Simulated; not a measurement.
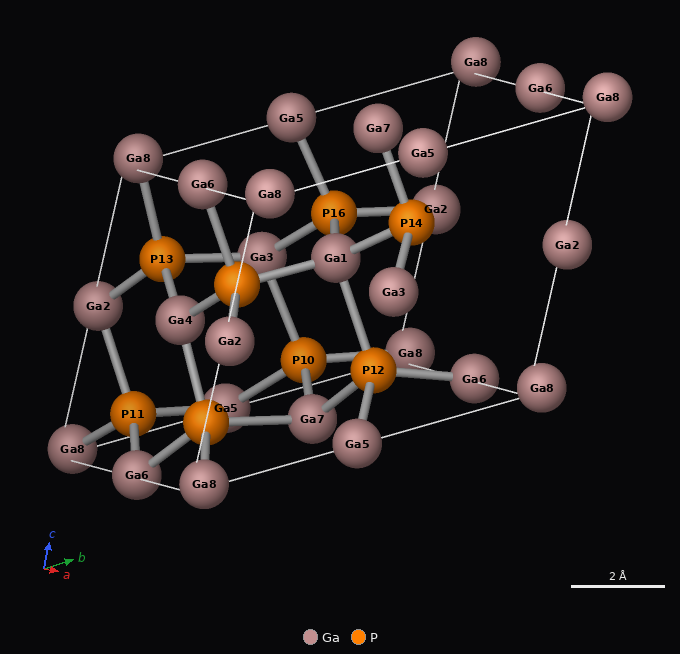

**Figure 1.** The structure as given in the input (ball-and-stick view of the cell of the calculation, set on other vectors, seen slightly off an axis; atoms are numbered from 1 in the order of the input). Near neighbours in the crystal (not all of them lie inside the picture): Ga has 4 P at 2.24 to 2.60 Å; P has 4 Ga at 2.24 to 2.60 Å.

# GaP: single-point calculation

System: GaP (P1, 16 atoms in the cell).
Method: DFT PBEsol, scalar-relativistic, plane waves, PAW, no spin polarisation.

The structure derives from an entry of the Crystallography Open Database. It belongs to a series of runs on one base structure; here: last frame at 600 K on a finer mesh. Figures and captions count atoms from 1; the log counts them from 0 in places.

Input:
```yaml
crystal:
  lattice:
    - [-5.4686081064, -5.4686081064, 0.0]
    - [-5.4686081064, 0.0, -5.4686081064]
    - [0.0, -5.4686081064, -5.4686081064]
  atoms:
    - { symbol: Ga, position: [0.5221688354, 0.4234258489, 0.5708860995] }
    - { symbol: Ga, position: [0.0194837876, 0.4713971262, 0.5133976971] }
    - { symbol: Ga, position: [0.5046372015, 0.9812969805, 0.5217753379] }
    - { symbol: Ga, position: [0.0820379687, 0.9524088288, 0.5007951881] }
    - { symbol: Ga, position: [0.4922365555, 0.4965834729, 0.0058643436] }
    - { symbol: Ga, position: [0.0185129401, 0.4332486105, 0.9992252479] }
    - { symbol: Ga, position: [0.5563302863, 0.9368565601, 0.0074591403] }
    - { symbol: Ga, position: [0.0316817948, 0.9322216298, 0.0196677026] }
    - { symbol: P, position: [0.1587597392, 0.0526535089, 0.1449035312] }
    - { symbol: P, position: [0.6540641186, 0.0938319721, 0.1312858009] }
    - { symbol: P, position: [0.1271160504, 0.5657243298, 0.1282530436] }
    - { symbol: P, position: [0.6540633129, 0.5494071738, 0.1592826469] }
    - { symbol: P, position: [0.1422690486, 0.1090110884, 0.646621769] }
    - { symbol: P, position: [0.6848277532, 0.0610161439, 0.6531429371] }
    - { symbol: P, position: [0.1626504918, 0.5874709977, 0.6171197372] }
    - { symbol: P, position: [0.64967591, 0.6031330651, 0.6364585328] }
basis:
  ecutwfc: 420
kpoints:
  mp_grid: { grid: [4, 4, 4] }
hamiltonian:
  xc: pbesol
scf:
  occupations: { method: fermi_dirac, width: 0.0517 }
output:
  forces: true
  stress: true
  eigenvalues: true
  populations: true
```

Hardware: 4 threads of Arm Neoverse V1, 24 GiB of memory available, shared host.

Command:
```bash
dft run input.yaml --threads 4 --pin off --max-ram 9216MiB --backend cpu --events-out ev --progress --plain --runs-dir out
```

Log:
```
Engine: dft, aarch64-unknown-linux-gnu
Pseudopotentials: kind: paw
Pseudopotential: Ga, paw, valence charge 13, recommended cutoff 420 eV (normal), Ga.paw
Pseudopotential: P, paw, valence charge 5, recommended cutoff 420 eV (normal), P.paw
Functional definition: PBEsol
  exchange = pbesol_x
  correlation = pbesol_c
Crystal: 16 atoms, lattice volume = 327.085 Å³
Basis set: ecut = 420 eV, 6375 PW (Γ), exchange–correlation on 108×108×108 points (8 copies of the dense FFT grid, shifted against one another)
Bands: 88, of which v1, the nominal top of the filled ones, is band 72 counted from 1 (71 counted from 0)
Symmetry: 1 space group operations
Space group: P1 (ITA 1), of the structure as read, at distance tolerance 6.9e-5 Å
k-points: 36 of 64 (time reversal used)
Non-local potential: Ga, projectors of the file, l = 0: 2, l = 1: 2, l = 2: 3, l = 3: 1
Non-local potential: P, projectors of the file, l = 0: 2, l = 1: 2, l = 2: 2
PAW form: soft (Blöchl's): semilocal exchange-correlation on the pseudo side does not see the compensation charge
PAW frozen core: Ga, regenerated for the run's functional, and the local potential with it (the file was generated under x = pbe(κ = 0.804, μ = 0.2195149727645171), c = pbe(β = 0.06672455060314922))
PAW frozen core: P, regenerated for the run's functional, and the local potential with it (the file was generated under x = pbe(κ = 0.804, μ = 0.2195149727645171), c = pbe(β = 0.06672455060314922))
PAW one-centre angular grid: Ga, 590 points (default); XC on 64 Gauss nodes
PAW one-centre angular grid: P, 110 points (default); XC on 64 Gauss nodes
Initial density: superposition of atomic densities (neutral atoms: chi_scale 0, normalization atom), corrected by the library's trained network
Initial wavefunctions: pseudopotential atomic-orbital guess
Functional: x = pbesol(κ = 0.804, μ = 0.12345679012345678), c = pbesol(β = 0.046)
SCF iter   1: F=—  HF=-35871.031503 eV  |F-HF|=—  |Δ(HF+E_count)|=         —  Δρ=4.08e-3  dr2=8.75e-2  ethr=1.77e-3  ⟨swp⟩=8.1  Hψ=14895  notcnv=0  defer=18
preconditioner: auto → Resta (q_TF=auto, 2.380 Å⁻¹)  ε∞=4.2  [insulator: Δε(μ)=0.941 eV  Ē_g=13.692 eV  σ=0.052 eV  W_gap=1.00  n_scr=64 (ndim 8)  ℏωp=24.6 eV  f_vac=0.007  D(μ)=0.00/eV (n_scr^D=0)  ε∞_Penn≈4.2]
SCF iter   2: F=—  HF=-35870.993562 eV  |F-HF|=—  |Δ(HF+E_count)|=   3.79e-2  Δρ=2.14e-3  dr2=1.87e-2  ethr=6.07e-5  ⟨swp⟩=2.6  Hψ=6143  notcnv=0  defer=197
SCF iter   3: F=—  HF=-35870.990813 eV  |F-HF|=—  |Δ(HF+E_count)|=   2.75e-3  Δρ=9.01e-4  dr2=1.92e-3  ethr=1.30e-5  ⟨swp⟩=2.0  Hψ=5554  notcnv=0  defer=197
SCF iter   4: F=—  HF=-35870.989304 eV  |F-HF|=—  |Δ(HF+E_count)|=   1.51e-3  Δρ=3.05e-4  dr2=4.79e-4  ethr=1.34e-6  ⟨swp⟩=2.0  Hψ=5521  notcnv=0  defer=197
SCF iter   5: F=—  HF=-35870.989447 eV  |F-HF|=—  |Δ(HF+E_count)|=   1.43e-4  Δρ=1.06e-4  dr2=5.83e-5  ethr=3.33e-7  ⟨swp⟩=2.0  Hψ=3548  notcnv=0  defer=197
SCF iter   6: F=—  HF=-35870.989447 eV  |F-HF|=—  |Δ(HF+E_count)|=   3.60e-8  Δρ=2.57e-5  dr2=1.77e-6  ethr=4.05e-8  ⟨swp⟩=2.0  Hψ=5421  notcnv=0  defer=197
SCF iter   7: F=—  HF=-35870.989449 eV  |F-HF|=—  |Δ(HF+E_count)|=   1.66e-6  Δρ=1.24e-5  dr2=3.64e-7  ethr=1.23e-9  ⟨swp⟩=2.1  Hψ=5574  notcnv=0  defer=197
SCF iter   8: F=-35870.989448 eV  HF=-35870.989448 eV  |F-HF|=7.28e-11  |Δ(HF+E_count)|=   2.28e-7  Δρ=3.06e-6  dr2=2.61e-8  ethr=6.94e-11  ⟨swp⟩=12.9  Hψ=15565  notcnv=0
SCF 1 converged in 8 iterations: F = -35870.989448 eV  dr2 = 2.61e-8
  greatest PAW one-centre occupation: 0.994 electrons in one spin orbital (limit 2), on the Ga atom at site 2 (counted from 0), in its partial waves of l = 2
```

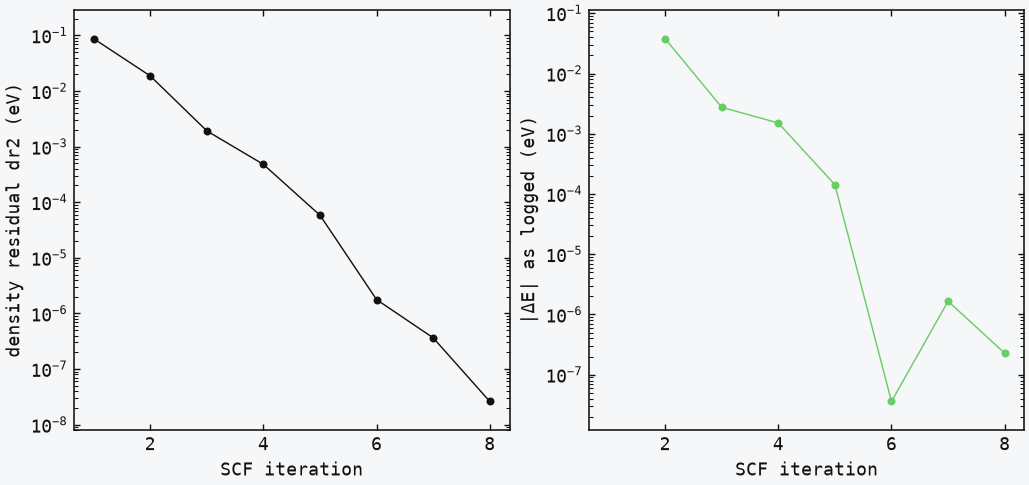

**Figure 2.** Convergence of the self-consistent field: density residual dr2 and size of the energy change against the SCF iteration. The residual falls at every step.

```
SCF converged after 8 iterations
Free energy (F): -35870.989448 eV
Harris-Foulkes:  -35870.989448 eV  (|F-HF|=7.28e-11)
Internal energy: -35870.989443 eV  (E = F + TS)
E sigma→0 (E₀):  -35870.989446 eV
Entropy (-TS):   -0.000005 eV (-0.000 meV/atom)
Fermi energy:    7.506109 eV
--- Per-component energies (eV) ---
  E_band       = -499.034617
  E_kinetic    = 1484.304858
  E_local      = -17680.579697  (includes V_loc(G=0)·N_el)
  E_nonlocal   = 3680.301402
  E_hartree    = 8158.507636
  E_xc         = -1034.872922
  E_vxc        = -948.773076  (∫ρ·V_xc dr)
  E_paw        = -20029.217568  (= ΣΔE_a)
  E_vpaw       = -3351.305976  (= ΣTr[D̂ρ^β])
  E_aug_tail   = -0.000942  (compensation charges beyond the density's cutoff)
  E_ewald      = -10456.704802
  E_core_change = 7.272591  (= ΣΔE_core)
  E_smearing   = -0.000005  (= −TS)
  E_closure    = 0.000000  (closes the sum)
  Σ components = -35870.989448   (vs F -35870.989448, Δ=0.00e0)
--- Forces (eV/Å), atoms counted from 1 ---
  atom   1  Ga    -1.19401132     0.50752768     0.74845391
  atom   2  Ga    -0.32218274     0.98491981     0.38133332
  atom   3  Ga    -1.36065320    -0.58438686     0.89926930
  atom   4  Ga     0.84818636     0.75054033    -0.73005411
  atom   5  Ga     0.32988966    -1.26554842     0.76873857
  atom   6  Ga     0.13121357    -0.00693184     0.29643595
  atom   7  Ga     1.14658036    -0.83240067    -0.94580704
  atom   8  Ga     0.29339483     0.48796677    -0.73440594
  atom   9  P     -1.31832852     0.11027051     0.62005648
  atom  10  P      0.38113564     0.18622286    -0.47485560
  atom  11  P     -0.40099991    -0.78159964    -0.61429711
  atom  12  P      0.02013125     0.46677240    -0.94731286
  atom  13  P      0.62104941    -0.53063123     0.45118593
  atom  14  P     -0.14489847     0.94131970     1.01921055
  atom  15  P      0.42875858    -0.91456682    -0.53080913
  atom  16  P      0.54073986     0.48053103    -0.20715110
  max |Σ_I F_I| component: 8.86e-6 eV/Å
--- Stress (GPa, compression-positive) ---
       -1.479140      -0.023537       0.010235
       -0.023537      -1.405961      -0.056092
        0.010235      -0.056092      -1.309943
  P = ⅓ Tr σ = -1.3983 GPa (-13.983 kbar)
--- Band table (eV; the first three rows and the last of 36) ---
  k-point 0: bands = ["-8.1009", "-8.0637", "-8.0210", "-7.9845", "-7.9579", "-7.9460", "-7.9361", "-7.9318", "-7.8737", "-7.8666", "-7.7801", "-7.7664", "-7.7513", "-7.7379", "-7.7326", "-7.7159", "-7.7045", "-7.6771", "-7.6698", "-7.6597", "-7.6521", "-7.6456", "-7.6335", "-7.6259", "-7.6235", "-7.6164", "-7.6025", "-7.5925", "-7.5559", "-7.5520", "-7.5368", "-7.5269", "-7.5196", "-7.4663", "-7.4546", "-7.4112", "-7.3457", "-7.3274", "-7.2811", "-7.2780", "-5.5998", "-3.6767", "-3.5697", "-3.5298", "-3.5060", "-2.6686", "-2.5382", "-2.3595", "-0.3346", "-0.0505", "0.0893", "0.2540", "0.2877", "0.5215", "0.6864", "4.0690", "4.0928", "4.1669", "4.2201", "4.2672", "4.3096", "5.5419", "5.6233", "5.7330", "5.7604", "5.8016", "5.8315", "5.8927", "6.1072", "6.9350", "6.9484", "7.0196", "7.9793", "8.0665", "8.1582", "8.2642", "8.3766", "8.4091", "8.4339", "8.5339", "8.5724", "8.7456", "8.8179", "10.5973", "10.6857", "10.8022", "11.2688", "11.3874"]
  k-point 1: bands = ["-8.0996", "-8.0628", "-8.0197", "-7.9837", "-7.9570", "-7.9451", "-7.9355", "-7.9310", "-7.8735", "-7.8661", "-7.7841", "-7.7630", "-7.7502", "-7.7368", "-7.7306", "-7.7164", "-7.7055", "-7.6797", "-7.6686", "-7.6587", "-7.6520", "-7.6462", "-7.6334", "-7.6263", "-7.6237", "-7.6171", "-7.6029", "-7.5932", "-7.5559", "-7.5512", "-7.5381", "-7.5299", "-7.5207", "-7.4670", "-7.4550", "-7.4134", "-7.3460", "-7.3280", "-7.2813", "-7.2783", "-5.4152", "-4.0491", "-3.6299", "-3.4721", "-3.4288", "-2.8647", "-2.7226", "-2.5236", "-0.1239", "0.2667", "0.3473", "0.5056", "0.6347", "0.9640", "1.2160", "3.6158", "3.7228", "3.7760", "4.2224", "4.3063", "4.4182", "4.7359", "4.7839", "5.0357", "5.3268", "5.3761", "5.5032", "5.6773", "5.8158", "5.9313", "6.7322", "6.8347", "8.2041", "8.3998", "8.5314", "8.6522", "8.8926", "9.1707", "9.2885", "9.3463", "9.4838", "9.5735", "9.7466", "10.8603", "10.9627", "11.0514", "11.1717", "11.3574"]
  k-point 2: bands = ["-8.0983", "-8.0618", "-8.0185", "-7.9829", "-7.9561", "-7.9442", "-7.9349", "-7.9302", "-7.8734", "-7.8656", "-7.7871", "-7.7617", "-7.7474", "-7.7362", "-7.7273", "-7.7183", "-7.7066", "-7.6828", "-7.6658", "-7.6581", "-7.6527", "-7.6463", "-7.6333", "-7.6266", "-7.6237", "-7.6178", "-7.6034", "-7.5939", "-7.5558", "-7.5508", "-7.5375", "-7.5346", "-7.5217", "-7.4678", "-7.4553", "-7.4156", "-7.3463", "-7.3286", "-7.2816", "-7.2785", "-5.0331", "-4.6407", "-3.6118", "-3.3774", "-3.2263", "-3.1749", "-2.9236", "-2.6702", "0.1195", "0.5311", "0.6545", "0.7483", "1.0172", "1.2630", "2.8292", "3.0136", "3.3592", "3.5132", "3.5971", "3.7874", "3.9830", "4.0934", "4.4769", "4.6041", "4.8045", "5.0220", "5.1155", "5.2360", "5.9161", "6.1019", "6.4623", "6.6317", "8.4093", "8.7176", "8.8538", "8.9459", "9.0473", "9.2131", "9.3305", "9.4591", "10.7654", "11.0612", "11.2569", "11.3539", "11.5631", "11.6080", "11.8150", "11.9567"]
  k-point 35: bands = ["-8.1021", "-8.0499", "-8.0159", "-7.9841", "-7.9627", "-7.9491", "-7.9346", "-7.9298", "-7.8740", "-7.8669", "-7.7785", "-7.7640", "-7.7499", "-7.7342", "-7.7274", "-7.7173", "-7.7102", "-7.6765", "-7.6658", "-7.6591", "-7.6575", "-7.6499", "-7.6293", "-7.6252", "-7.6227", "-7.6207", "-7.6051", "-7.5957", "-7.5557", "-7.5528", "-7.5355", "-7.5302", "-7.5222", "-7.4668", "-7.4541", "-7.4140", "-7.3474", "-7.3306", "-7.2817", "-7.2788", "-4.9088", "-4.7971", "-3.5552", "-3.3783", "-3.3097", "-3.1908", "-2.8959", "-2.6646", "0.3336", "0.4288", "0.7877", "0.9335", "1.0197", "1.1602", "2.7197", "2.7846", "3.1704", "3.4052", "3.5880", "3.6924", "3.8965", "4.1011", "4.6759", "4.8042", "4.8424", "4.9375", "5.0007", "5.1360", "6.1752", "6.3298", "6.4058", "6.5039", "8.6080", "8.7378", "8.9247", "8.9975", "9.1310", "9.3008", "9.3966", "9.4235", "10.9538", "11.1566", "11.2339", "11.4428", "11.5050", "11.6585", "11.7738", "11.8372"]
--- Löwdin populations: 16 sites ---
  site symbol       q [e]
     0     Ga     12.9519
     1     Ga     12.9539
     2     Ga     12.9705
     3     Ga     12.9451
     4     Ga     12.9803
     5     Ga     12.9748
     6     Ga     12.9980
     7     Ga     12.9768
     8      P      4.9847
     9      P      5.0303
    10      P      4.9650
    11      P      5.0103
    12      P      4.9408
    13      P      4.9856
    14      P      4.9514
    15      P      4.9692
  spilling = 0.002856 (of n_electrons = 144.000000)
```

File populations.tsv:
```
# site	symbol	l	j	q
# orbitals = lowdin
# n_electrons = 144.000000
# spilling = 0.002856
0	Ga	0_4S	-	1.111375
0	Ga	1_4P	-	1.855712
0	Ga	2_3D	-	9.984850
1	Ga	0_4S	-	1.076372
1	Ga	1_4P	-	1.895375
1	Ga	2_3D	-	9.982165
2	Ga	0_4S	-	1.116485
2	Ga	1_4P	-	1.868266
2	Ga	2_3D	-	9.985764
3	Ga	0_4S	-	1.085117
3	Ga	1_4P	-	1.877201
3	Ga	2_3D	-	9.982779
4	Ga	0_4S	-	1.109195
4	Ga	1_4P	-	1.886098
4	Ga	2_3D	-	9.985045
5	Ga	0_4S	-	1.100707
5	Ga	1_4P	-	1.889966
5	Ga	2_3D	-	9.984133
6	Ga	0_4S	-	1.111827
6	Ga	1_4P	-	1.901260
6	Ga	2_3D	-	9.984929
7	Ga	0_4S	-	1.091415
7	Ga	1_4P	-	1.901576
7	Ga	2_3D	-	9.983857
8	P	0_3S	-	1.344333
8	P	1_3P	-	3.640384
9	P	0_3S	-	1.393794
9	P	1_3P	-	3.636520
10	P	0_3S	-	1.337324
10	P	1_3P	-	3.627723
11	P	0_3S	-	1.383972
11	P	1_3P	-	3.626336
12	P	0_3S	-	1.306464
12	P	1_3P	-	3.634349
13	P	0_3S	-	1.351589
13	P	1_3P	-	3.634011
14	P	0_3S	-	1.318108
14	P	1_3P	-	3.633243
15	P	0_3S	-	1.332862
15	P	1_3P	-	3.636316
```

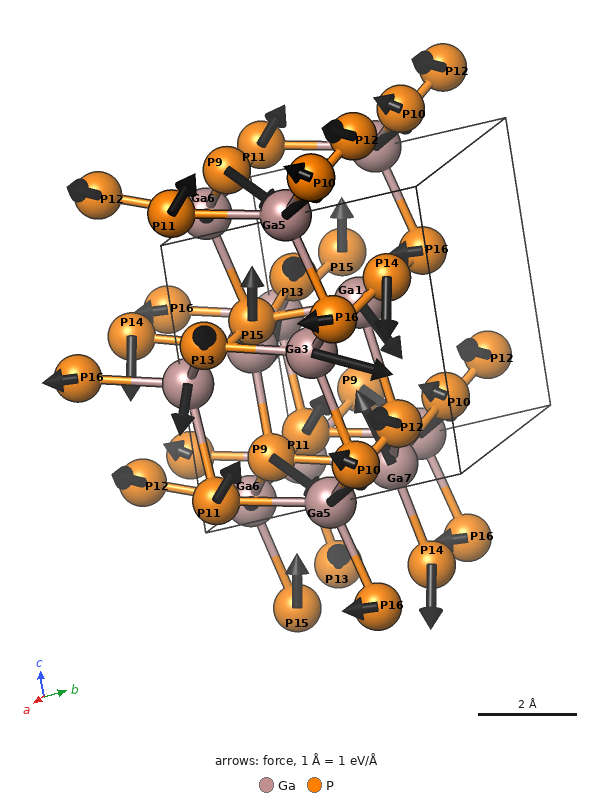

**Figure 3.** Forces on the atoms as black arrows (ball-and-stick view of the cell of the calculation, set on other vectors, seen slightly off an axis; bonded neighbours outside the cell are drawn too; atoms are numbered from 1 in the order of the input). The largest act on Ga3 (1.73 eV/Å); Ga7 (1.70 eV/Å); Ga5 (1.52 eV/Å); Ga1 (1.50 eV/Å), among others. The geometry is not a stationary point of this energy.

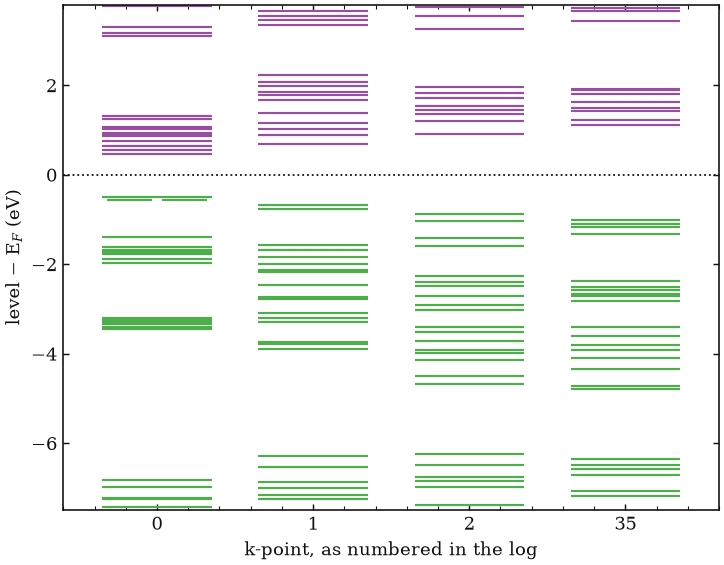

**Figure 4.** Kohn–Sham levels near the Fermi level (dotted) at the few k-points that the log prints; levels within 0.02 eV of each other stand side by side. Among these points the highest filled and lowest empty levels are 0.96 eV apart, which is the gap on the mesh.

Key numbers:

```csv
quantity,value
outcome,converged
space group (tolerance 0.01 Å),P1 (1)
electrons treated,144
free energy,−35870.9894 eV
Fermi energy,7.506 eV
gap on the k-point mesh,0.96 eV
pressure,−1.40 GPa
largest force (length of the vector),1.733 eV/Å
wall time,44 s (CPU time 2.9 min)
peak memory,1.4 GiB
```
